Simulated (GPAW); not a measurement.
**Collinear magnetic orders of FeClO with GPAW**

Aim: find out whether FeClO carries moments, and which collinear order costs least.

Method: PBE with U = 4.5 eV on Fe d; plane waves with GPAW's PAW setups, scalar-relativistic, in GPAW 26.7.0.

The database entry behind the starting cell differs from later determinations by our own check (an axis about 3.3 % short against later determinations), so it need not match the best structure at ambient conditions.

### 1. Set-up

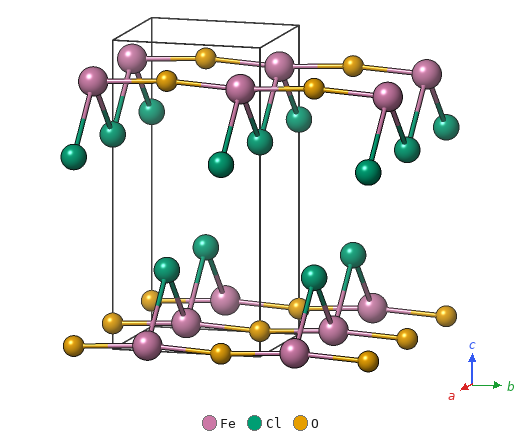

The starting structure, seen slightly off an axis (iron pink, chlorine teal, oxygen orange). 2×2×1 cells are drawn. Some periodic images of atoms are drawn too.

### 2. Start 1: ferro ++

The parallel start comes first: it fits the smallest cell, keeps the most symmetry and shows whether parallel moments form. A Hubbard U of customary size acts on the open shell; it was not fitted to this crystal.

order1.py

```python
import json
import numpy as np
from ase import Atoms
from ase.parallel import paropen, parprint
from gpaw import GPAW

atoms = Atoms(['Fe', 'Fe', 'Cl', 'Cl', 'O', 'O'],
    cell=[[3.3, 0.0, 0.0],
         [0.0, 3.75, 0.0],
         [0.0, 0.0, 7.65]],
    scaled_positions=[[0.0, 0.5, 0.097],
         [0.5, 0.0, 0.903],
         [0.5, 0.5, 0.305],
         [0.0, 0.0, 0.695],
         [0.5, 0.5, 0.917],
         [0.0, 0.0, 0.083]],
    pbc=True,
    magmoms=[4.0, 4.0, 0.0, 0.0, 0.0, 0.0])
atoms.calc = GPAW(mode={'name': 'pw', 'ecut': 700},
    xc='PBE',
    kpts={'size': (8, 6, 4), 'gamma': True},
    occupations={'name': 'fermi-dirac', 'width': 0.05},
    convergence={'density': 1e-05, 'energy': 1e-05},
    maxiter=200,
    setups={'Fe': ':d,4.5'},
    symmetry={'tolerance': 1e-4},
    txt='order1.txt')
e = atoms.get_potential_energy(force_consistent=True)
res = {'free_energy': e, 'energy_sigma0': atoms.get_potential_energy(), 'fermi_energy': atoms.calc.get_fermi_level()}
res['moments'] = atoms.get_magnetic_moments().tolist()
res['total'] = atoms.get_magnetic_moment()
parprint('site moments (muB):', np.round(res['moments'], 3))
parprint(f"total moment: {res['total']:.3f} muB")
parprint(f'free energy: {e:.6f} eV')
atoms.calc.write('order1.gpw')
with paropen('results.json', 'w') as f:
    json.dump(res, f)
```

Started as:

```console
$ OMP_NUM_THREADS=1 mpirun -n 4 gpaw python order1.py > order1.log
```

Numbers of over 12 decimals in the logs are rounded to 6 here.

Log:

```text
site moments (muB): [4.182 4.182 0.142 0.142 0.288 0.288]
total moment: 10.000 muB
free energy: -34.845587 eV

--- order1.txt ---
Input parameters:
  mode=PW(ecut=700),
  convergence={'density': 1e-05, 'energy': 1e-05},
  kpts=MonkhorstPack(size=(8, 6, 4), gamma=True),
  maxiter=200,
  occupations=Occupations(name='fermi-dirac', width=0.05),
  setups={'Fe': ':d,4.5'},
  symmetry=Symmetry(tolerance=0.0001),
  xc=XC(name='PBE')

Diagonalizing LCAO Hamiltonian
Converting LCAO to pw mode
   .-------.
  /|       |
 * |  O    |
 | | Fe    |
 | |       |
 Cl|       |
 | |       |
 | |  Cl   |
 | |       |
 |Fe-------.
 O/       /
 *-------*

Atoms  # Å, Bohr magnetons
|   | symbol |        x |        y |        z |    initial magnetic moments |
|---|--------|----------|----------|----------|-----------------------------|
| 0 |     Fe | 0.000000 | 1.875000 | 0.742050 | ( 0.0000,  0.0000,  4.0000) |
| 1 |     Fe | 1.650000 | 0.000000 | 6.907950 | ( 0.0000,  0.0000,  4.0000) |
| 2 |     Cl | 1.650000 | 1.875000 | 2.333250 | ( 0.0000,  0.0000,  0.0000) |
| 3 |     Cl | 0.000000 | 0.000000 | 5.316750 | ( 0.0000,  0.0000,  0.0000) |
| 4 |      O | 1.650000 | 1.875000 | 7.015050 | ( 0.0000,  0.0000,  0.0000) |
| 5 |      O | 0.000000 | 0.000000 | 0.634950 | ( 0.0000,  0.0000,  0.0000) |

Unit cell  # Å
| periodic |        x |        y |        z |  lengths |    angles |
|----------|----------|----------|----------|----------|-----------|
|      yes | 3.300000 | 0.000000 | 0.000000 | 3.300000 | 90.000000 |
|      yes | 0.000000 | 3.750000 | 0.000000 | 3.750000 | 90.000000 |
|      yes | 0.000000 | 0.000000 | 7.650000 | 7.650000 | 90.000000 |

Number of symmetries: 4

BZ-sampling:
  Number of BZ points: 192
  Number of IBZ points: 60

  Monkhorst-Pack size: [8, 6, 4]
  Monkhorst-Pack shift: [0.0625, 0.083333, 0.125]

K-points  # in reciprocal-cell coordinates
|     |                                coordinates |     weight |
|-----|--------------------------------------------|------------|
|   0 | (  0.00000000,   0.00000000,   0.00000000) | 0.00520833 |
|   1 | (  0.00000000,   0.00000000,   0.25000000) | 0.01041667 |
|   2 | (  0.00000000,   0.00000000,   0.50000000) | 0.00520833 |
|   3 | (  0.00000000,   0.16666667,   0.00000000) | 0.01041667 |
|   4 | (  0.00000000,   0.16666667,   0.25000000) | 0.02083333 |
|   5 | (  0.00000000,   0.16666667,   0.50000000) | 0.01041667 |
|   6 | (  0.00000000,   0.33333333,   0.00000000) | 0.01041667 |
|   7 | (  0.00000000,   0.33333333,   0.25000000) | 0.02083333 |
|   8 | (  0.00000000,   0.33333333,   0.50000000) | 0.01041667 |
|   9 | (  0.00000000,   0.50000000,   0.00000000) | 0.00520833 |
| ... |                                            |            |
|  59 | (  0.50000000,   0.50000000,   0.50000000) | 0.00520833 |

Plane wave coefficients: 4012
Cutoff: 700.0 eV

Spin-components: 2 (collinear spins)
Bands:           34
Projectors:      32
Spin-degeneracy: 1
Datatype:        complex128

Parallelization:
  kpt:    4
  domain: 1
  band:   1

Density:
  Valence electrons: 42.0
  Components: 2
  Grid points: [21 24 48]
  Charge: 0.0  # |e|

Potential:
  Grid points: [21 24 48]

species:
  Fe:
    name:    Iron
    Z:       26.0
    valence: 8
    core:    18
    charge:  0.0  # [|e|]
    Hubbard: {U: 4.5,  # eV
              l: 2,
              scale: True}
    compensation charges:
      type: gauss
      rc: 0.33  # [Å]
      lmax: 2
    cutoffs:
      filter: 2.06  # [Å]
      core: 2.67  # [Å]
    projectors
    | kind |    occ | energy [eV] | rcut [Å] |
    |------|--------|-------------|----------|
    |   4s |  2.000 |      -5.291 |    1.164 |
    |   4p |  0.000 |      -1.326 |    1.058 |
    |   3d |  6.000 |      -7.505 |    1.058 |
    |    s |        |      21.920 |    1.164 |
    |    p |        |      25.885 |    1.058 |
    |    d |        |      19.706 |    1.058 |

    Using partial waves for Fe as LCAO basis

  Cl:
    name:    Chlorine
    Z:       17.0
    valence: 7
    core:    10
    charge:  0.0  # [|e|]
    compensation charges:
      type: gauss
      rc: 0.25  # [Å]
      lmax: 2
    cutoffs:
      filter: 1.40  # [Å]
      core: 1.49  # [Å]
    projectors
    | kind |    occ | energy [eV] | rcut [Å] |
    |------|--------|-------------|----------|
    |   3s |  2.000 |     -20.689 |    0.794 |
    |   3p |  5.000 |      -8.594 |    0.794 |
    |    s |        |       6.523 |    0.794 |
    |    p |        |      18.617 |    0.794 |
    |    d |        |       0.000 |    0.794 |

    Using partial waves for Cl as LCAO basis

  O:
    name:    Oxygen
    Z:       8.0
    valence: 6
    core:    2
    charge:  0.0  # [|e|]
    compensation charges:
      type: gauss
      rc: 0.21  # [Å]
      lmax: 2
    cutoffs:
      filter: 1.17  # [Å]
      core: 0.83  # [Å]
    projectors
    | kind |    occ | energy [eV] | rcut [Å] |
    |------|--------|-------------|----------|
    |   2s |  2.000 |     -23.961 |    0.688 |
    |   2p |  4.000 |      -9.029 |    0.598 |
    |    s |        |       3.251 |    0.688 |
    |    p |        |      18.182 |    0.598 |
    |    d |        |       0.000 |    0.619 |

    Using partial waves for O as LCAO basis

Reference energy: -98430.512594  # eV

eigensolver:
  PPCG
  Converge bands: occupied
  niter=2

density mixing:
  MSR1-Mixer
  Pratt-step length: 0.05
  Maximum mixing coefficient: 0.75
  Old densities: 10
  SVD Regularization: 0.005
  Good broyden scale: 1.0
  Trust region scale: 1.0
  Backstep threshold: 4.0
  History deletion threshold: 6.0
  Fourier metric: weight=20.0, sigma=0.015

occupation numbers:
  Fermi-Dirac:
    width: 0.0500  # eV

poisson solver:
  ecut: 5600.0  # eV

xc functional:
  name: PBE with 2 nearest neighbor stencil

convergence criteria:
- Maximum integral of absolute [dens]ity change: 1e-05 electrons / valence electron
- Maximum [total energy] change in last 3 cyles: 1e-05 eV / valence electron
- Maximum integral of absolute [eigenst]ate change: 4e-08 eV^2 / valence electron
maximum number of iterations: 200

SCF iterations
|iter     |      energy | eigst |  dens |  magmom |
|---------|-------------|-------|-------|---------|
|iter:   1|       0s |  -38.406731 | -0.06 |       |  +8.0042|
|iter:   2|       4s |  -37.078980 | -1.57 | -0.75 |  +8.1039|
|iter:   3|       7s |  -34.715779 | -0.74 | -0.79 |  +9.0920|
|iter:   4|      10s |  -34.792234 | -1.90 | -1.19 |  +9.4806|
|iter:   5|      14s |  -34.865722 | -2.14 | -1.42 |  +9.7798|
|iter:   6|      18s |  -34.842052 | -2.56 | -1.66 |  +9.9729|
|iter:   7|      21s |  -34.844572 | -3.80 | -2.24 | +10.0064|
|iter:   8|      24s |  -34.845542 | -4.30 | -2.61 | +10.0029|
|iter:   9|      28s |  -34.845581 | -5.44 | -3.19 | +10.0007|
|iter:  10|      31s |  -34.845586c| -6.32 | -3.61 |  +9.9997|
|iter:  11|      34s |  -34.845586c| -7.52c| -4.33 |  +9.9999|
|iter:  12|      36s |  -34.845586c| -7.70c| -4.92 | +10.0000|
|iter:  13|      38s |  -34.845586c| -8.21c| -5.19c| +10.0000|

Converged in 13 steps
Energy contributions relative to reference atoms: (reference = -98430.512594)

Energy contributions:
  Kinetic:          79.377492
  Coulomb:         -68.470414
  Zero:              0.640626
  External:          0.000000
  Xc:              -46.393289
  Entropy:          -0.000001
  Spinorbit:         0.000000
  ----------------------------
  Free energy:     -34.845587
  Extrapolated:    -34.845586

dipole moment: (-29.738604, -33.793866, -0.000073)  # |e|*Ang

Total magnetic moment: (0.000000, 0.000000, 9.999968)

Local magnetic moments
|        x |        y |        z |
|----------|----------|----------|
| 0.000000 | 0.000000 | 4.181993 |  # Fe   0
| 0.000000 | 0.000000 | 4.181992 |  # Fe   1
| 0.000000 | 0.000000 | 0.141638 |  # Cl   2
| 0.000000 | 0.000000 | 0.141639 |  # Cl   3
| 0.000000 | 0.000000 | 0.288028 |  # O    4
| 0.000000 | 0.000000 | 0.288027 |  # O    5

Fermi level: 4.195
Eigenvalues  # (at kpt = [0.000, 0.000, 0.000])
| band index |      eig [eV] | occ [0-1] |      eig [eV] | occ [0-1] |
|------------|---------------|-----------|---------------|-----------|
|          0 |       -15.681 |     1.000 |       -14.945 |     1.000 |
|        ... |               |           |               |           |
|         13 |        -2.308 |     1.000 |         2.498 |     1.000 |
|         14 |        -1.388 |     1.000 |         2.669 |     1.000 |
|         15 |        -0.090 |     1.000 |         2.760 |     1.000 |
|         16 |         0.146 |     1.000 |         4.735 |     0.000 |
|         17 |         0.297 |     1.000 |         4.946 |     0.000 |
|         18 |         0.503 |     1.000 |         5.479 |     0.000 |
|         19 |         0.907 |     1.000 |         5.641 |     0.000 |
|         20 |         1.944 |     1.000 |         5.924 |     0.000 |
|         21 |         2.414 |     1.000 |         5.965 |     0.000 |
|         22 |         2.420 |     1.000 |         6.325 |     0.000 |
|         23 |         2.565 |     1.000 |         6.445 |     0.000 |
|         24 |         2.677 |     1.000 |         6.469 |     0.000 |
|         25 |         3.126 |     1.000 |         6.522 |     0.000 |
|         26 |         8.816 |     0.000 |         9.637 |     0.000 |
|         27 |        11.445 |     0.000 |        11.934 |     0.000 |
|         28 |        11.595 |     0.000 |        12.524 |     0.000 |
|        ... |               |           |               |           |
|         33 |        16.492 |     0.000 |        17.440 |     0.000 |

Gap: 1.141 eV
Transition (v -> c):
  (s=0, k=45, n=25, [0.38, 0.50, 0.00]) -> (s=1, k=0, n=16, [0.00, 0.00, 0.00])
Direct/indirect transitions are different
Direct gap: 1.500 eV
Transition at: (s=0->1, k=2, n=25, [0.00, 0.00, 0.50])
```

Elapsed: 47 s, on 4 MPI ranks of Intel Xeon 6975P-C (Granite Rapids), shared host; peak memory 1.2 GiB; 3.1 min of CPU time.

Spin moment in the augmentation sphere by atom:

```tsv
atom	spin moment in the augmentation sphere (μB)
Fe1	4.18
Fe2	4.18
Cl3	0.14
Cl4	0.14
O5	0.29
O6	0.29
```

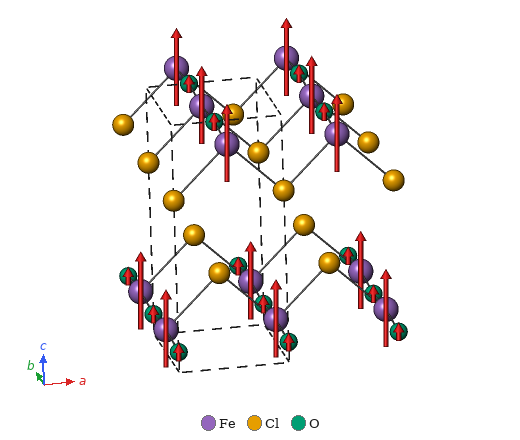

Spin moment in the augmentation sphere as arrows, the longest 4.18 μB. Up and down stand for the sign. Arrows give size and sign along the axis of quantisation, drawn up and down the page. Each arrow also spans its atom, so small moments look longer than they are. 2×2×1 cells are drawn. Some periodic images of atoms are drawn too.

Numbers from this step:

| Quantity | Value |
| --- | --- |
| magnetization | 10.000 μB |
| final state | ferromagnetic |

After 13 cycles the largest moment stands at 4.18 μB.

### 3. Run 2 (antiferro +-)

Another pattern of signs weighs the neighbour shells otherwise.

order2.py is the script of step 2 with these lines changed:

```diff
@@ -17,3 +17,3 @@
     pbc=True,
-    magmoms=[4.0, 4.0, 0.0, 0.0, 0.0, 0.0])
+    magmoms=[4.0, -4.0, 0.0, 0.0, 0.0, 0.0])
 atoms.calc = GPAW(mode={'name': 'pw', 'ecut': 700},
@@ -26,3 +26,3 @@
     symmetry={'tolerance': 1e-4},
-    txt='order1.txt')
+    txt='order2.txt')
 e = atoms.get_potential_energy(force_consistent=True)
@@ -34,3 +34,3 @@
 parprint(f'free energy: {e:.6f} eV')
-atoms.calc.write('order1.gpw')
+atoms.calc.write('order2.gpw')
 with paropen('results.json', 'w') as f:
```

Started as:

```console
$ OMP_NUM_THREADS=1 mpirun -n 4 gpaw python order2.py > order2.log
```

Log:

```text
site moments (muB): [ 4.171 -4.171  0.128 -0.128 -0.034  0.034]
total moment: -0.000 muB
free energy: -34.841939 eV

--- order2.txt ---
Input parameters:
  mode=PW(ecut=700),
  convergence={'density': 1e-05, 'energy': 1e-05},
  kpts=MonkhorstPack(size=(8, 6, 4), gamma=True),
  maxiter=200,
  occupations=Occupations(name='fermi-dirac', width=0.05),
  setups={'Fe': ':d,4.5'},
  symmetry=Symmetry(tolerance=0.0001),
  xc=XC(name='PBE')

Diagonalizing LCAO Hamiltonian
Converting LCAO to pw mode
   .-------.
  /|       |
 * |  O    |
 | | Fe    |
 | |       |
 Cl|       |
 | |       |
 | |  Cl   |
 | |       |
 |Fe-------.
 O/       /
 *-------*

Atoms  # Å, Bohr magnetons
|   | symbol |        x |        y |        z |    initial magnetic moments |
|---|--------|----------|----------|----------|-----------------------------|
| 0 |     Fe | 0.000000 | 1.875000 | 0.742050 | ( 0.0000,  0.0000,  4.0000) |
| 1 |     Fe | 1.650000 | 0.000000 | 6.907950 | ( 0.0000,  0.0000, -4.0000) |
| 2 |     Cl | 1.650000 | 1.875000 | 2.333250 | ( 0.0000,  0.0000,  0.0000) |
| 3 |     Cl | 0.000000 | 0.000000 | 5.316750 | ( 0.0000,  0.0000,  0.0000) |
| 4 |      O | 1.650000 | 1.875000 | 7.015050 | ( 0.0000,  0.0000,  0.0000) |
| 5 |      O | 0.000000 | 0.000000 | 0.634950 | ( 0.0000,  0.0000,  0.0000) |

Unit cell  # Å
| periodic |        x |        y |        z |  lengths |    angles |
|----------|----------|----------|----------|----------|-----------|
|      yes | 3.300000 | 0.000000 | 0.000000 | 3.300000 | 90.000000 |
|      yes | 0.000000 | 3.750000 | 0.000000 | 3.750000 | 90.000000 |
|      yes | 0.000000 | 0.000000 | 7.650000 | 7.650000 | 90.000000 |

Number of symmetries: 4

BZ-sampling:
  Number of BZ points: 192
  Number of IBZ points: 60

  Monkhorst-Pack size: [8, 6, 4]
  Monkhorst-Pack shift: [0.0625, 0.083333, 0.125]

Plane wave coefficients: 4012
Cutoff: 700.0 eV

Spin-components: 2 (collinear spins)
Bands:           30
Projectors:      32
Spin-degeneracy: 1
Datatype:        complex128

Parallelization:
  kpt:    4
  domain: 1
  band:   1

Density:
  Valence electrons: 42.0
  Components: 2
  Grid points: [21 24 48]
  Charge: 0.0  # |e|

Potential:
  Grid points: [21 24 48]

[... setups left out ...]
Reference energy: -98430.512594  # eV

eigensolver:
  PPCG
  Converge bands: occupied
  niter=2

density mixing:
  MSR1-Mixer
  Pratt-step length: 0.05
  Maximum mixing coefficient: 0.75
  Old densities: 10
  SVD Regularization: 0.005
  Good broyden scale: 1.0
  Trust region scale: 1.0
  Backstep threshold: 4.0
  History deletion threshold: 6.0
  Fourier metric: weight=20.0, sigma=0.015

occupation numbers:
  Fermi-Dirac:
    width: 0.0500  # eV

poisson solver:
  ecut: 5600.0  # eV

xc functional:
  name: PBE with 2 nearest neighbor stencil

convergence criteria:
- Maximum integral of absolute [dens]ity change: 1e-05 electrons / valence electron
- Maximum [total energy] change in last 3 cyles: 1e-05 eV / valence electron
- Maximum integral of absolute [eigenst]ate change: 4e-08 eV^2 / valence electron
maximum number of iterations: 200

SCF iterations
|iter     |      energy | eigst |  dens |  magmom |
|---------|-------------|-------|-------|---------|
|iter:   1|       0s |  -38.462131 | -0.06 |       |  -0.0000|
|iter:   2|       3s |  -37.120681 | -1.49 | -0.76 |  -0.0000|
|iter:   3|       6s |  -34.754176 | -0.64 | -0.81 |  -0.0000|
|iter:   4|       9s |  -34.790694 | -1.90 | -1.27 |  -0.0000|
|iter:   5|      12s |  -34.850702 | -1.78 | -1.47 |  -0.0000|
|iter:   6|      15s |  -34.841327 | -2.53 | -1.88 |  -0.0000|
|iter:   7|      18s |  -34.841025 | -3.82 | -2.28 |  -0.0000|
|iter:   8|      21s |  -34.841772 | -4.64 | -2.76 |  -0.0000|
|iter:   9|      24s |  -34.841920 | -5.31 | -3.13 |  -0.0000|
|iter:  10|      27s |  -34.841937c| -6.02 | -3.55 |  +0.0000|
|iter:  11|      30s |  -34.841939c| -6.84 | -4.09 |  -0.0000|
|iter:  12|      33s |  -34.841939c| -7.46c| -4.56 |  +0.0000|
|iter:  13|      34s |  -34.841939c| -7.67c| -4.71 |  -0.0000|
|iter:  14|      35s |  -34.841939c| -7.89c| -5.17c|  -0.0000|

Converged in 14 steps
Energy contributions relative to reference atoms: (reference = -98430.512594)

Energy contributions:
  Kinetic:          78.738181
  Coulomb:         -68.149451
  Zero:              0.640236
  External:          0.000000
  Xc:              -46.070904
  Entropy:          -0.000000
  Spinorbit:         0.000000
  ----------------------------
  Free energy:     -34.841939
  Extrapolated:    -34.841939

dipole moment: (-29.741697, -33.797394, -0.000049)  # |e|*Ang

Total magnetic moment: (0.000000, 0.000000, -0.000000)

Local magnetic moments
|        x |        y |         z |
|----------|----------|-----------|
| 0.000000 | 0.000000 |  4.170629 |  # Fe   0
| 0.000000 | 0.000000 | -4.170635 |  # Fe   1
| 0.000000 | 0.000000 |  0.128494 |  # Cl   2
| 0.000000 | 0.000000 | -0.128493 |  # Cl   3
| 0.000000 | 0.000000 | -0.033744 |  # O    4
| 0.000000 | 0.000000 |  0.033749 |  # O    5

Fermi level: 4.418
Eigenvalues  # (at kpt = [0.000, 0.000, 0.000])
| band index |      eig [eV] | occ [0-1] |      eig [eV] | occ [0-1] |
|------------|---------------|-----------|---------------|-----------|
|          0 |       -15.371 |     1.000 |       -15.371 |     1.000 |
|        ... |               |           |               |           |
|         13 |         0.560 |     1.000 |         0.560 |     1.000 |
|         14 |         0.851 |     1.000 |         0.851 |     1.000 |
|         15 |         0.863 |     1.000 |         0.863 |     1.000 |
|         16 |         2.235 |     1.000 |         2.235 |     1.000 |
|         17 |         2.383 |     1.000 |         2.383 |     1.000 |
|         18 |         2.559 |     1.000 |         2.559 |     1.000 |
|         19 |         2.573 |     1.000 |         2.573 |     1.000 |
|         20 |         2.969 |     1.000 |         2.969 |     1.000 |
|         21 |         5.214 |     0.000 |         5.214 |     0.000 |
|         22 |         5.309 |     0.000 |         5.309 |     0.000 |
|         23 |         5.755 |     0.000 |         5.755 |     0.000 |
|         24 |         6.323 |     0.000 |         6.323 |     0.000 |
|         25 |         6.386 |     0.000 |         6.386 |     0.000 |
|         26 |         9.173 |     0.000 |         9.173 |     0.000 |
|         27 |        11.726 |     0.000 |        11.726 |     0.000 |
|         28 |        11.937 |     0.000 |        11.937 |     0.000 |
|         29 |        12.375 |     0.000 |        12.375 |     0.000 |

Gap: 1.427 eV
Transition (v -> c):
  (s=0, k=57, n=20, [0.50, 0.50, 0.00]) -> (s=0, k=48, n=21, [0.50, 0.00, 0.00])
Direct/indirect transitions are different
Direct gap: 1.631 eV
Transition at: (s=0, k=9, n=20, [0.00, 0.50, 0.00])
```

It took 43 s on 4 MPI ranks; peak memory 1.2 GiB.

Spin moment in the augmentation sphere by atom:

```tsv
atom	spin moment in the augmentation sphere (μB)
Fe1	4.17
Fe2	-4.17
Cl3	0.13
Cl4	-0.13
O5	-0.03
O6	0.03
```

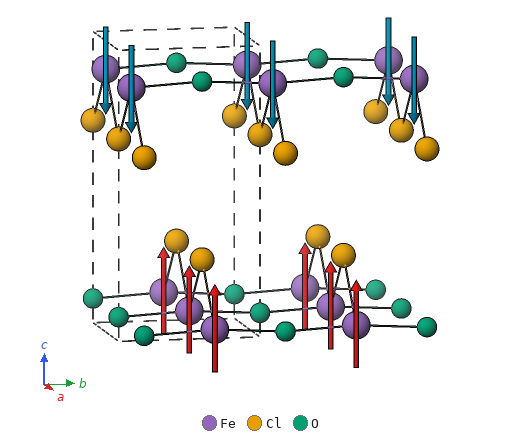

Spin moment in the augmentation sphere as arrows, the longest 4.17 μB. Up and down stand for the sign. Arrows give size and sign along the axis of quantisation, drawn up and down the page. The two directions have two colours. 2×2×1 cells are drawn. Some periodic images of atoms are drawn too.

Read from the output:

- magnetization: 0 μB
- final state: antiferromagnetic

It lies 1.82 meV a seeded atom over the first start, and its largest moment is 4.17 μB against 4.18 μB.

(Part 1 of 2 ends here.)

[Logs and program files are shortened in this print: banners, set-up blocks, solver, clock and traceback lines can be left out without a mark of their own.]

[Logs are printed without paths, hosts, clocks, repeated set-up lines and the standing remarks that a program may print on its own settings, such as how far it seeks lower states.]

[Hosts, paths, dates, database ids (printed as entryN), source tags and the programs' standing remarks are cut or masked in the printed files.]

[Where a cell is said to come from a database of computed structures, the database is the Materials Project.]
